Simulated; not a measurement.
## Al2O3 (R-3c):H_i (+1), local modes and isotope shifts

Which modes are local to H_i in Al2O3 (R-3c), and how do they shift with mass?

Program: an electronic-structure code. Level of theory: plane-wave PAW DFT, PBE; finite-displacement force constants among the atoms nearest to a defect, the others at rest; PAW set soft_1. Results are calculated unless marked as measured.

### 1. The starting structure

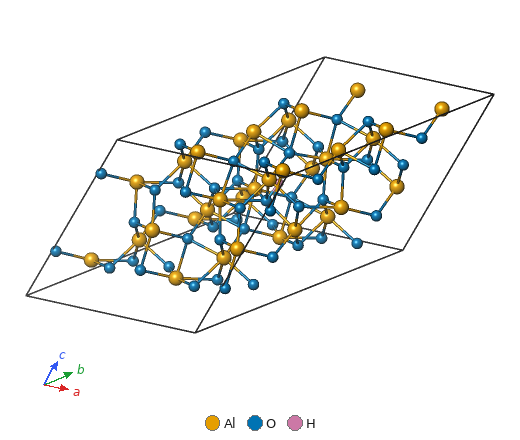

The cell as given, from a free direction (aluminium orange, oxygen blue, hydrogen pink). H lies hidden behind other atoms in this view. Some periodic images of atoms are drawn too.

The cell holds 81 atoms: 32 Al, 48 O and 1 H. Cell: a = 10.361 Å, b = 10.361 Å, c = 10.361 Å, α = 55.3°, β = 55.3°, γ = 55.3°. It derives from Al2O3 (space group R-3c). Nearest the centre at fractional (0.526, 0.352, 0.449): O49 at 0.85 Å, Al2 at 1.10 Å, H81 at 1.28 Å, O18 at 2.15 Å, O20 at 2.22 Å, O47 at 2.25 Å, O26 at 2.26 Å, Al53 at 2.31 Å. The cell carries charge +1.

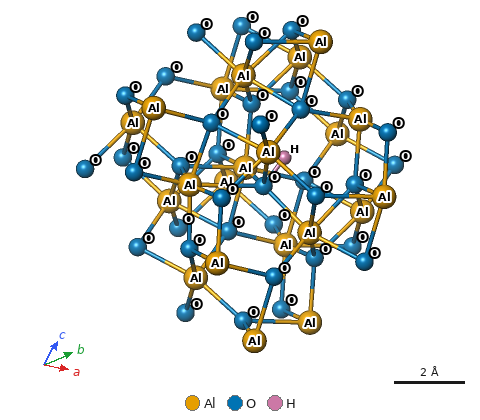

The atoms within 5 Å of the centre.

The cell's shortest repeat is 9.6 Å.

### 2. Vibrational modes, charge +1

Displacing only the atoms next to the defect is far cheaper than the whole cell and serves for modes that stay there; each atom costs up to six self-consistent solves.

The 6 atoms nearest to the defect's light atom are displaced in turn, the others stay at rest.

The input, phon.qp1/input.yaml:

```yaml
crystal:
  lattice:
    - [4.80788353, 2.77583285, 8.7484142]
    - [-4.80788353, 2.77583285, 8.7484142]
    - [0.0, -5.5516657, 8.7484142]
  atoms:
    - { symbol: Al, position: [0.32160407435, 0.32158849985, 0.32040824782] }
    - { symbol: Al, position: [0.41165959561, 0.43426874946, 0.41571307635] }
[... 3 atom lines left out ...]
    - { symbol: O, position: [0.47152821179, 0.12422031638, 0.27672646668] }
[... 4 atom lines left out ...]
    - { symbol: Al, position: [0.32311897043, 0.32313740817, 0.82120599563] }
[... 2 atom lines left out ...]
    - { symbol: Al, position: [0.17512988985, 0.17570928364, 0.67517032233] }
[... 1 atom line left out ...]
    - { symbol: O, position: [0.47497529256, 0.12450240836, 0.77347712028] }
[... 1 atom line left out ...]
    - { symbol: O, position: [0.37516438563, 0.2223923721, 0.52557735311] }
[... 1 atom line left out ...]
    - { symbol: O, position: [0.27969271582, 0.47098576583, 0.62027886193] }
    - { symbol: Al, position: [0.3235601361, 0.82377422651, 0.32245888071] }
[... 3 atom lines left out ...]
    - { symbol: O, position: [0.21616229429, 0.52928605244, 0.37366663337] }
    - { symbol: O, position: [0.46960452742, 0.6258178945, 0.27554566271] }
[... 2 atom lines left out ...]
    - { symbol: O, position: [0.12428500199, 0.77836420972, 0.47040479969] }
[... 3 atom lines left out ...]
    - { symbol: Al, position: [0.07005876276, 0.57541039605, 0.5739164934] }
    - { symbol: Al, position: [0.17740671577, 0.67582593971, 0.67306535083] }
[... 3 atom lines left out ...]
    - { symbol: O, position: [0.3762431914, 0.72052678461, 0.52645438605] }
[... 2 atom lines left out ...]
    - { symbol: Al, position: [0.83525994635, 0.32712838328, 0.31357606397] }
[... 2 atom lines left out ...]
    - { symbol: Al, position: [0.67568057937, 0.17652859589, 0.17528143968] }
    - { symbol: O, position: [0.71834229033, 0.0345026832, 0.37636566097] }
    - { symbol: O, position: [0.97107916269, 0.12622982105, 0.27657347557] }
    - { symbol: O, position: [0.52542676998, 0.3765180987, 0.21932006406] }
    - { symbol: O, position: [0.87419277995, 0.22194783079, 0.02705645425] }
    - { symbol: O, position: [0.61858904998, 0.30013989921, 0.46245710923] }
    - { symbol: O, position: [0.77898567888, 0.4719749052, 0.12258035696] }
[... 2 atom lines left out ...]
    - { symbol: Al, position: [0.56835863422, 0.06785708265, 0.57912589721] }
    - { symbol: Al, position: [0.6860536279, 0.16086473167, 0.68743381355] }
[... 2 atom lines left out ...]
    - { symbol: O, position: [0.53400583973, 0.37221131528, 0.70957890372] }
    - { symbol: O, position: [0.87444121861, 0.22066546454, 0.52672303868] }
[... 3 atom lines left out ...]
    - { symbol: Al, position: [0.9254375015, 0.92786091154, 0.42443885594] }
    - { symbol: Al, position: [0.57417357186, 0.5745498072, 0.07084065031] }
    - { symbol: Al, position: [0.67549584882, 0.6766603125, 0.17424476332] }
    - { symbol: O, position: [0.72296088205, 0.52860631877, 0.37275346869] }
[... 7 atom lines left out ...]
    - { symbol: Al, position: [0.57564045578, 0.57715045894, 0.57184131371] }
[... 3 atom lines left out ...]
    - { symbol: O, position: [0.52705805518, 0.87196099461, 0.72298578196] }
[... 2 atom lines left out ...]
    - { symbol: O, position: [0.7759893507, 0.9751593443, 0.6239446389] }
    - { symbol: H, position: [0.5707380441, 0.3737526804, 0.52510368868] }
  host:
    repeats: [2, 2, 2]
    atoms:
      - { symbol: Al, position: [0.64788771, 0.64788771, 0.64788771] }
      - { symbol: Al, position: [0.85211229, 0.85211229, 0.85211229] }
      # ... 8 more atoms of the perfect host
total_charge: 1
basis:
  ecutwfc: 420
  xc_grid: 2
hamiltonian:
  xc: pbe
  pseudopotentials: { kind: paw, paw: { folder: soft_1 } }
kpoints:
  mp_grid: { grid: [1, 1, 1] }
scf:
  occupations: { method: fermi_dirac, width: 0.01 }
  max_iter: 80
output: {}
checkpoint:
  read: "../qp1.relax_smeared.run"
  write: "../phon.qp1.run"
  compress: false
  write_wavefunctions: false
  write_every: 100000
phonons:
  supercell: [1, 1, 1]
  displaced_sites: [1, 48, 53, 56, 64, 80]
```

On the command line:

```bash
dft run input.yaml --threads 4 --pin off --max-ram 7536MiB --backend cpu --events-out ev --progress --plain --runs-dir out
```

Numbers of over 12 decimals in the logs are rounded to 6 here.

Log:

```text
[... repeated set-up lines and file paths are left out, and long positions are rounded to six places ...]
Engine: dft, aarch64-unknown-linux-gnu
Pseudopotentials: kind: paw
Pseudopotential: Al, paw, valence charge 3, recommended cutoff 420 eV (normal), soft_1/Al.paw
Pseudopotential: O, paw, valence charge 6, recommended cutoff 420 eV (normal), soft_1/O.paw
Pseudopotential: H, paw, valence charge 1, recommended cutoff 420 eV (normal), soft_1/H.paw
Functional definition: PBE
  parameter kappa = 0.804
  parameter beta = 0.066725
  exchange = pbe_x(kappa = kappa, mu = beta*pi^2/3)
  correlation = pbe_c(beta = beta)
Crystal: 81 atoms, lattice volume = 700.532 Å³
Basis set: ecut = 420 eV, 13721 PW (Γ), exchange–correlation on 144×144×144 points (8 copies of the dense FFT grid, shifted against one another)
Bands: 273, of which v1, the nominal top of the filled ones, is band 192 counted from 1 (191 counted from 0)
Symmetry: 1 space group operations
k-points: 1
Non-local potential: Al, projectors of the file, l = 0: 2, l = 1: 2, l = 2: 1
Non-local potential: O, projectors of the file, l = 0: 2, l = 1: 2, l = 2: 1
Non-local potential: H, projectors of the file, l = 0: 2, l = 1: 1
PAW form: soft (Blöchl's): semilocal exchange-correlation on the pseudo side does not see the compensation charge
PAW one-centre angular grid: Al, 110 points (default); XC on 64 Gauss nodes
PAW one-centre angular grid: O, 110 points (default); XC on 64 Gauss nodes
PAW one-centre angular grid: H, 110 points (default); XC on 64 Gauss nodes
Initial density: read from a saved state, or passed on in memory by an earlier SCF of this step, an earlier step, the calling program or the single point that the run made first
Initial wavefunctions: those read from a saved state, or passed on in memory by an earlier step or the calling program
Functional: x = pbe(κ = 0.804, μ = 0.219515), c = pbe(β = 0.066725)
iter 1 solved again at ethr=2.17e-12 eV; its pass at ethr=3.10e-3 eV (dr2=8.33e-9 eV) is discarded
SCF iter   1: F=—  HF=-44581.476317 eV  |F-HF|=—  |Δ(HF+E_count)|=         —  Δρ=1.21e-6  dr2=8.26e-9  ethr=2.17e-12  ⟨swp⟩=2.0  Hψ=759  notcnv=0
preconditioner: auto → Resta (q_TF=auto, 2.468 Å⁻¹)  ε∞=3.5  [insulator: Δε(μ)=5.793 eV  Ē_g=17.257 eV  σ=0.010 eV  W_gap=1.00  n_scr=174 (ndim 8)  ℏωp=27.5 eV  f_vac=0.000  D(μ)=0.00/eV (n_scr^D=0)  ε∞_Penn≈3.5]
SCF iter   2: F=—  HF=-44581.476317 eV  |F-HF|=—  |Δ(HF+E_count)|=   1.36e-9  Δρ=6.59e-7  dr2=2.77e-9  ethr=2.15e-12  ⟨swp⟩=3.0  Hψ=465  notcnv=0
SCF iter   3: F=—  HF=-44581.476317 eV  |F-HF|=—  |Δ(HF+E_count)|=   1.32e-9  Δρ=3.78e-7  dr2=7.91e-10  ethr=1.00e-12  ⟨swp⟩=2.0  Hψ=435  notcnv=0
SCF iter   4: F=-44581.476317 eV  HF=-44581.476317 eV  |F-HF|=0.00e0  |Δ(HF+E_count)|=  4.37e-11  Δρ=5.43e-8  dr2=1.32e-11  ethr=1.00e-12  ⟨swp⟩=3.0  Hψ=934  notcnv=0
SCF 1 converged in 4 iterations: F = -44581.476317 eV  dr2 = 1.32e-11
[...]
SCF 2 converged in 8 iterations: F = -44581.476251 eV  dr2 = 1.50e-12
[...]
SCF 3 converged in 5 iterations: F = -44581.476260 eV  dr2 = 1.28e-12
[...]
SCF 4 converged in 8 iterations: F = -44581.476256 eV  dr2 = 2.37e-12
[...]
SCF 5 converged in 5 iterations: F = -44581.476253 eV  dr2 = 5.33e-13
[...]
SCF 6 converged in 8 iterations: F = -44581.476241 eV  dr2 = 1.52e-12
[...]
SCF 7 converged in 5 iterations: F = -44581.476250 eV  dr2 = 6.04e-13
[...]
SCF 8 converged in 8 iterations: F = -44581.476260 eV  dr2 = 2.33e-12
[...]
SCF 9 converged in 5 iterations: F = -44581.476268 eV  dr2 = 1.03e-12
[...]
SCF 10 converged in 8 iterations: F = -44581.476279 eV  dr2 = 3.79e-12
[...]
SCF 11 converged in 5 iterations: F = -44581.476263 eV  dr2 = 1.37e-12
[...]
SCF 12 converged in 8 iterations: F = -44581.476274 eV  dr2 = 3.62e-12
[...]
SCF 13 converged in 5 iterations: F = -44581.476275 eV  dr2 = 1.21e-12
[...]
SCF 14 converged in 8 iterations: F = -44581.476268 eV  dr2 = 1.58e-12
[...]
SCF 33 converged in 5 iterations: F = -44581.476266 eV  dr2 = 1.09e-12
[...]
SCF 34 converged in 8 iterations: F = -44581.476257 eV  dr2 = 2.13e-12
[...]
SCF 35 converged in 5 iterations: F = -44581.476267 eV  dr2 = 9.64e-13
[...]
SCF 36 converged in 8 iterations: F = -44581.476266 eV  dr2 = 2.07e-12
[...]
SCF 37 converged in 5 iterations: F = -44581.476272 eV  dr2 = 1.14e-12
SCF converged after 4 iterations
Free energy (F): -44581.476317 eV
Harris-Foulkes:  -44581.476317 eV  (|F-HF|=0.00e0)
Internal energy: -44581.476317 eV  (E = F + TS)
E sigma→0 (E₀):  -44581.476317 eV
Fermi energy:    10.262409 eV
--- Per-component energies (eV) ---
  E_band       = 408.092597
  E_kinetic    = 9095.686068
  E_local      = -15937.286489  (includes V_loc(G=0)·N_el)
  E_nonlocal   = 2800.360753
  E_hartree    = 6054.188885
  E_xc         = -4727.063697
  E_vxc        = -5434.612729  (∫ρ·V_xc dr)
  E_paw        = -22857.046448  (= ΣΔE_a)
  E_vpaw       = -2224.469847  (= ΣTr[D̂ρ^β])
  E_aug_tail   = 0.037034  (compensation charges beyond the density's cutoff)
  E_ewald      = -19010.352425
  E_smearing   = -0.000000  (= −TS)
  E_closure    = 0.000000  (closes the sum)
  E_deformation_potential = 18.183677  (in the stress; not in F)
  Σ components = -44581.476317   (vs F -44581.476317, Δ=0.00e0)
--- Forces (eV/Å), atoms counted from 1 ---
  atom   1  Al     0.00034850     0.00039658    -0.00098798
  atom   2  Al    -0.00175091     0.00062604    -0.00174548
  [... 13 atoms left out ...]
  atom  16  O     -0.00139713    -0.00049827     0.00051220
  [... 1 atom left out ...]
  atom  18  O     -0.00042283     0.00019839     0.00079183
  [... 1 atom left out ...]
  atom  20  O      0.00007923     0.00085847    -0.00108418
  [... 5 atoms left out ...]
  atom  26  O      0.00014542    -0.00099316    -0.00025339
  [... 14 atoms left out ...]
  atom  41  Al    -0.00152160     0.00122621     0.00201645
  [... 5 atoms left out ...]
  atom  47  O      0.00007755    -0.00064608     0.00058977
  [... 1 atom left out ...]
  atom  49  O      0.00043224    -0.00258080    -0.00059681
  [... 3 atoms left out ...]
  atom  53  Al     0.00001023    -0.00173307    -0.00080731
  [... 27 atoms left out ...]
  atom  81  H     -0.00049222    -0.00205486     0.00059137
  max |Σ_I F_I| component: 1.42e-6 eV/Å
--- Band table (eV) ---
  k-point 0: bands = ["-12.4495", "-11.4956", "-10.7094", "-10.6370", [... 265 left out ...] "20.2428", "20.2741", "20.2974", "20.3501"]
--- Phonons: 36 displaced members + reference (amplitude 0.0025 Å, Σ member SCF iterations 234) ---
  symmetry images taken by strict's conditions (phonons.symmetry_images: auto; settled by no image being taken that strict refuses)
  force constants formed among 6 of 81 sites (Al 1, O 48, Al 53, O 56, O 64, H 80); the other 75 at rest. The modes move the named sites alone.
  the frequencies, the zero-point energy and the sums are of the block with the acoustic sum rule laid on its rows. Row sums over every site: 1.1e-4 eV/Å² at the most
  transpose residual: 3.2e-4 eV/Å²
  largest component of a force at the reference: 3.2e-3 eV/Å on a named site, 2.0e-3 eV/Å on a site at rest
  frequencies among the named sites at Γ of the cell (cm⁻¹): 337.65 366.69 379.27 383.47 419.17 436.39 442.69 454.45 460.17 474.16 510.61 534.59 576.52 606.28 626.27 913.20 1262.64 3024.76
  unstable modes among the named sites: 0
  frequencies as built, with no sum rule (cm⁻¹): 337.65 366.69 379.27 383.46 419.17 436.39 442.69 454.45 460.17 474.16 510.61 534.59 576.52 606.28 626.27 913.20 1262.64 3024.77
  zero-point energy: 0.756860 eV/cell   skipped modes (ω ≤ 0): 0
  not written: the harmonic force-constant file, the file of eigenvectors (these modes' are written with the force constants), the density of states and the dispersion, which are of every site
```

Elapsed: 2.1 min, on 4 threads of Arm Neoverse V2, shared host; peak memory 0.96 GiB.

The column dr2 measures how far the density is from self-consistency, as an energy; F and HF (Harris–Foulkes) agree once it is small.

Frequencies (cm⁻¹): 338, 367, 379, 383, 419, 436, 443, 454, 460, 474, 511, 535, 577, 606, 626, 913, 1263, 3025.

The highest modes, neighbours within 0.3 cm⁻¹ together, with the atoms that hold the largest share of the mass-weighted motion:

```
mode (cm⁻¹)  modes   mostly on  share
       3025      1         H81   0.94
       1263      1         H81   0.96
        913      1         H81   0.84
        626      1   2 O atoms   0.90
        606      1   3 O atoms   0.92
        577      1   3 O atoms   0.51
        535      1         O65   0.89
        511      1         O57   0.74
        474      1   3 O atoms   0.82
        460      1   2 O atoms   0.59
        454      1         Al2   0.81
        443      1  2 Al atoms   0.83
```

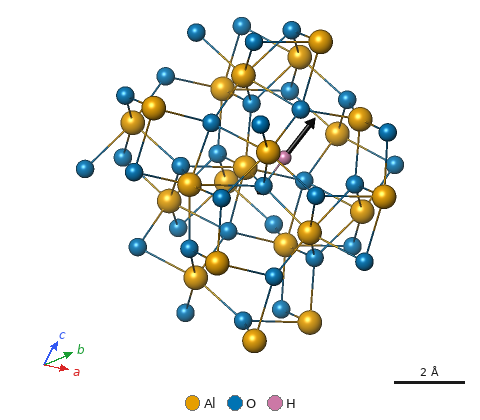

Displacements in the mode at 3025 cm⁻¹; arrows are exaggerated.

The same force constants with one atom's mass changed (harmonic; one of equivalent atoms and modes; a selection: the three modes with most weight on each atom were tried, and rows pass where the shift fits the atom's share). 0.113 u is the muon, whose zero-point motion makes the harmonic value poor.

```
atom  mass (u)  new mass (u)  mode (cm⁻¹)  with the new mass (cm⁻¹)  old over new
 H81     1.008         0.113         3025                      8783         0.344
 H81     1.008         0.113         1263                      3710         0.340
 H81     1.008         2.014         3025                      2203         1.373
 H81     1.008         2.014         1263                       912         1.384
 H81     1.008         2.014          913                       711         1.285
 H81     1.008         3.016         3025                      1852         1.634
 H81     1.008         3.016         1263                       765         1.650
 O57    15.999        17.999          626                       616         1.017
 O57    15.999        17.999          511                       489         1.044
 O49    15.999        17.999          474                       460         1.031
 O49    15.999        17.999          338                       327         1.033
```

### 3. What came out

```
atoms displaced      : 6
highest modes        : 3025, 1263, 913, 626 cm⁻¹
highest mode lies on : H81, share 0.94
```

In words: The highest mode among the displaced atoms lies at 3025 cm⁻¹, with a share of 0.94 on H81. More than 3 % above the host's highest zone-centre mode (863 cm⁻¹, from a linear-response run of the host's unit cell, which may be at another functional or a lower cutoff, so it is good to some per cent) lie 3025 cm⁻¹ (H81), 1263 cm⁻¹ (H81), 913 cm⁻¹ (H81). A mode above the host's spectrum can't spread into the crystal, and holding atoms can only lower the highest mode, so that one is local unless the host has higher modes off the zone centre. In the relaxed cell the nearest neighbours of H81 are O49 at 1.01 Å, O57 at 1.72 Å and Al54 at 2.05 Å. Deuterium moves the 3025 cm⁻¹ mode to 2203 cm⁻¹, a ratio of 1.373 against √2 = 1.414 for a hydrogen on a fixed wall. These values are harmonic: anharmonicity lowers a free stretch of hydrogen by some per cent, and for hydrogen in a short hydrogen bond or a bridge it is much larger. Limits: harmonic modes at zero temperature, the far atoms held, one cell of 81 atoms sampled at the zone centre, and PBE's own bond lengths, which move frequencies by a few per cent.

[Logs are printed without paths, hosts, clocks, repeated set-up lines and the standing remarks that a program may print on its own settings, such as how far it seeks lower states.]

[Hosts, paths, dates, database ids (printed as entryN), source tags and the programs' standing remarks are cut or masked in the printed files.]

[For some hosts the program warned that the k-mesh of the response run may be too coarse for force constants and the static dielectric constant; such warnings are not shown here.]
